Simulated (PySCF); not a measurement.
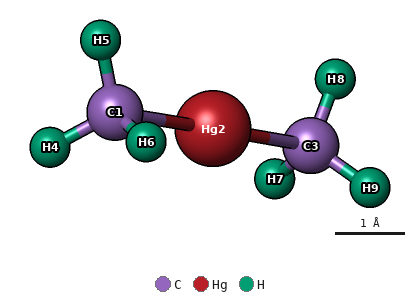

*The structure as given in the input (ball-and-stick view, seen at a tilt; atoms are numbered from 1 in the order of the input). Sticks mark near contacts.*

Bond lengths as drawn: C–H 1.09 Å and C–Hg 2.35 Å.

C₂H₆Hg: single-point calculation

- system: C₂H₆Hg (dimethylmercury), multiplicity 3, SMILES [CH3][Hg][CH3]
- method: M06-L/def2-SVP, UKS, core potentials def2-svp (PySCF 2.14.0)

The geometry is that of the parent species in another charge or spin state. The geometry comes from this level: GFN2-xTB.

## What the program printed
```
PySCF version 2.14.0

[INPUT] num. atoms = 9
[INPUT] num. electrons = 38
[INPUT] charge = 0
[INPUT] spin (= nelec alpha-beta = 2S) = 2
[INPUT] symmetry False subgroup None
[INPUT] Mole.unit = bohr
[INPUT] Symbol           X                Y                Z      unit          X                Y                Z       unit  Magmom
[INPUT]  1 C     -1.171520026750   1.585600135940  -1.276229909006 AA   -2.213852000000   2.996350000000  -2.411725000000 Bohr   0.0
[INPUT]  2 Hg     0.005690242549   0.001780152138  -0.002770242699 AA    0.010753000000   0.003364000000  -0.005235000000 Bohr   0.0
[INPUT]  3 C      1.173120258635  -1.585010103350   1.276039934387 AA    2.216876000000  -2.995235000000   2.411366000000 Bohr   0.0
[INPUT]  4 H     -2.072250020305   1.139980006624  -1.700140014067 AA   -3.915985000000   2.154250000000  -3.212799000000 Bohr   0.0
[INPUT]  5 H     -0.554689902613   1.957820211038  -2.094909917653 AA   -1.048212000000   3.699744000000  -3.958806000000 Bohr   0.0
[INPUT]  6 H     -1.466830015190   2.432430255500  -0.655770158380 AA   -2.771907000000   4.596627000000  -1.239226000000 Bohr   0.0
[INPUT]  7 H      0.717000195101  -2.569730045468   1.167999939943 AA    1.354934000000  -4.856086000000   2.207200000000 Bohr   0.0
[INPUT]  8 H      2.213040263156  -1.650379893392   0.954010201036 AA    4.182040000000  -3.118766000000   1.802818000000 Bohr   0.0
[INPUT]  9 H      1.156440063770  -1.312490189853   2.331780220805 AA    2.185355000000  -2.480247000000   4.406426000000 Bohr   0.0

nuclear repulsion = 103.689989558578
number of shells = 42
number of NR pGTOs = 147
number of NR cGTOs = 90
basis = def2-svp
ecp = {'Hg': 'def2-svp'}

******** <class 'pyscf.dft.uks.UKS'> ********
method = UKS
initial guess = minao
damping factor = 0
level_shift factor = 0
DIIS = <class 'pyscf.scf.diis.CDIIS'>
diis_start_cycle = 1
diis_space = 8
diis_damp = 0
SCF conv_tol = 1e-10
SCF conv_tol_grad = None
SCF max_cycles = 50
direct_scf = True
direct_scf_tol = 1e-13
number electrons alpha = 20  beta = 18
XC library pyscf.dft.libxc version 7.0.0
    S. Lehtola, C. Steigemann, M. J.T. Oliveira, and M. A.L. Marques.,  SoftwareX 7, 1–5 (2018)
XC functionals = m06-l
    Y. Zhao and D. G. Truhlar.,  Theor. Chem. Acc. 120, 215 (2008)
radial grids:
    Treutler-Ahlrichs [JCP 102, 346 (1995); DOI:10.1063/1.469408] (M4) radial grids

becke partition: Becke, JCP 88, 2547 (1988); DOI:10.1063/1.454033
pruning grids: <function nwchem_prune>
grids dens level: 5
symmetrized grids: False
atomic radii adjust function: <function treutler_atomic_radii_adjust>
small_rho_cutoff = 0
Set gradient conv threshold to 1e-05
tot grids = 277688
init E= -221.381749071536
  alpha nocc = 20  HOMO = -0.5529299026619  LUMO = -0.481390351543057
  beta  nocc = 18  HOMO = -0.740431799522465  LUMO = -0.688263123134114

WARN: HOMO -0.5529299026619 >= LUMO -0.688263123134114

cycle= 1 E= -232.2088603219  delta_E= -10.8  |g|= 1.32  |ddm|= 11.3

WARN: alpha nocc = 20  HOMO 0.143027927473963 >= LUMO 0.143774509391605

WARN: beta  nocc = 18  HOMO 0.142796399353882 >= LUMO 0.142881713270868

WARN: HOMO 0.143027927473963 >= LUMO 0.142881713270868

cycle= 2 E= -218.005670310878  delta_E= 14.2  |g|=  4.9  |ddm|= 26.5
  alpha nocc = 20  HOMO = -0.0291553997732663  LUMO = -0.0161552568858423
  beta  nocc = 18  HOMO = -0.279025324135073  LUMO = -0.135942321192715

WARN: HOMO -0.0291553997732663 >= LUMO -0.135942321192715

cycle= 3 E= -233.083161467448  delta_E= -15.1  |g|= 0.336  |ddm|= 25.9
  alpha nocc = 20  HOMO = -0.0897265580423703  LUMO = 0.00289645842193885
  beta  nocc = 18  HOMO = -0.268393586390589  LUMO = -0.204042443128973

WARN: HOMO -0.0897265580423703 >= LUMO -0.204042443128973

cycle= 4 E= -233.102596861041  delta_E= -0.0194  |g|= 0.284  |ddm|= 1.21
  alpha nocc = 20  HOMO = -0.0607553650059813  LUMO = 0.00646048037257876
  beta  nocc = 18  HOMO = -0.256853313876915  LUMO = -0.158490402814339

WARN: HOMO -0.0607553650059813 >= LUMO -0.158490402814339

cycle= 5 E= -233.148165383855  delta_E= -0.0456  |g|= 0.0227  |ddm|= 0.396
  alpha nocc = 20  HOMO = -0.0698742646772601  LUMO = -0.00237440619302491
  beta  nocc = 18  HOMO = -0.267240323794482  LUMO = -0.162198874950453

WARN: HOMO -0.0698742646772601 >= LUMO -0.162198874950453

cycle= 6 E= -233.148572831568  delta_E= -0.000407  |g|= 0.00722  |ddm|= 0.075
  alpha nocc = 20  HOMO = -0.0702547760713301  LUMO = -0.00215120600058144
  beta  nocc = 18  HOMO = -0.26673239904008  LUMO = -0.161114459965905

WARN: HOMO -0.0702547760713301 >= LUMO -0.161114459965905

cycle= 7 E= -233.148611246059  delta_E= -3.84e-05  |g|= 0.00386  |ddm|= 0.0175
  alpha nocc = 20  HOMO = -0.0704344419960581  LUMO = -0.00216928082096283
  beta  nocc = 18  HOMO = -0.266504826881032  LUMO = -0.160543642283459

WARN: HOMO -0.0704344419960581 >= LUMO -0.160543642283459

cycle= 8 E= -233.148617459382  delta_E= -6.21e-06  |g|= 0.00269  |ddm|= 0.0104
  alpha nocc = 20  HOMO = -0.0705719039115387  LUMO = -0.00223058481307806
  beta  nocc = 18  HOMO = -0.266429938420856  LUMO = -0.160250082586959

WARN: HOMO -0.0705719039115387 >= LUMO -0.160250082586959

cycle= 9 E= -233.148620601096  delta_E= -3.14e-06  |g|= 0.00106  |ddm|= 0.00521
  alpha nocc = 20  HOMO = -0.0705830681442627  LUMO = -0.00223536832428589
  beta  nocc = 18  HOMO = -0.266389002959526  LUMO = -0.160129912291362

WARN: HOMO -0.0705830681442627 >= LUMO -0.160129912291362

cycle= 10 E= -233.148620941397  delta_E= -3.4e-07  |g|= 0.000785  |ddm|= 0.00251
  alpha nocc = 20  HOMO = -0.0706053690951443  LUMO = -0.00225218476002355
  beta  nocc = 18  HOMO = -0.266402950347524  LUMO = -0.160099662481485

WARN: HOMO -0.0706053690951443 >= LUMO -0.160099662481485

cycle= 11 E= -233.148621228071  delta_E= -2.87e-07  |g|= 3.21e-05  |ddm|= 0.00118
  alpha nocc = 20  HOMO = -0.0706035195845534  LUMO = -0.00225219077155865
  beta  nocc = 18  HOMO = -0.266398672646247  LUMO = -0.160094343704662

WARN: HOMO -0.0706035195845534 >= LUMO -0.160094343704662

cycle= 12 E= -233.148621228731  delta_E= -6.6e-10  |g|= 5.17e-06  |ddm|= 9.95e-05
  alpha nocc = 20  HOMO = -0.0706041596056615  LUMO = -0.00225221005221803
  beta  nocc = 18  HOMO = -0.266398413099589  LUMO = -0.160094606642964

WARN: HOMO -0.0706041596056615 >= LUMO -0.160094606642964

cycle= 13 E= -233.148621228756  delta_E= -2.45e-11  |g|= 1.72e-06  |ddm|= 1.91e-05
  alpha nocc = 20  HOMO = -0.0706039808028454  LUMO = -0.00225250644363936
  beta  nocc = 18  HOMO = -0.266398619385718  LUMO = -0.160094492303434
```

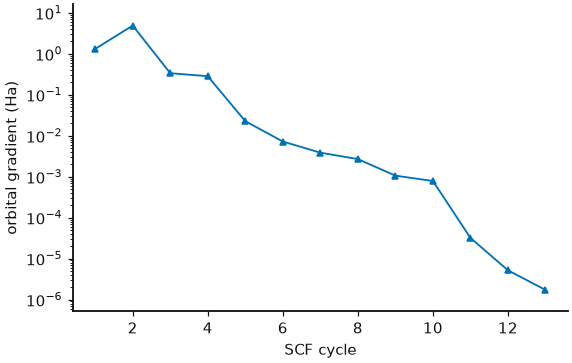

*Convergence of the self-consistent field: orbital gradient against the SCF cycle.*

The residual comes down, with one marked jump up, by a factor of about 4, at step 2.

```
WARN: HOMO -0.0706039808028454 >= LUMO -0.160094492303434

Extra cycle  E= -233.148621228755  delta_E= 6.25e-13  |g|= 1.57e-06  |ddm|= 5.65e-06
converged SCF energy = -233.148621228755  <S^2> = 2.0092887  2S+1 = 3.0061861
total energy: -233.14862123 hartree
```

This output came from the following input.

## Input file (input.py)
```python
from pyscf import gto, dft

mol = gto.M(
    atom='''
C     -2.213852     2.996350    -2.411725
Hg     0.010753     0.003364    -0.005235
C      2.216876    -2.995235     2.411366
H     -3.915985     2.154250    -3.212799
H     -1.048212     3.699744    -3.958806
H     -2.771907     4.596627    -1.239226
H      1.354934    -4.856086     2.207200
H      4.182040    -3.118766     1.802818
H      2.185355    -2.480247     4.406426
''',
    ecp={'Hg': 'def2-svp'},
    unit='bohr',
    charge=0,
    verbose=4,
    max_memory=1860,
    basis='def2-svp',
    spin=2,
)

ks = dft.UKS(mol, xc='m06-l')
ks.grids.level = 5
ks.conv_tol = 1e-10
ks.kernel()
if not ks.converged:
    ks = ks.newton().run(ks.mo_coeff, ks.mo_occ)

energy = ks.e_tot
print(f'total energy: {energy:.8f} hartree')
```

Command:
```bash
OMP_NUM_THREADS=1 python input.py
```

## Results in brief

```tsv
quantity	value
outcome	converged
total energy	−233.148621 hartree
basis functions	90
⟨S²⟩	2.009
dipole moment	0.02 D
hardware	1 thread of Arm Neoverse V2, 112 GiB of memory available, shared host
wall time	83 s
peak memory	0.52 GiB
```

Further notes kept with the run: logged alpha LUMO and gap are faulty.
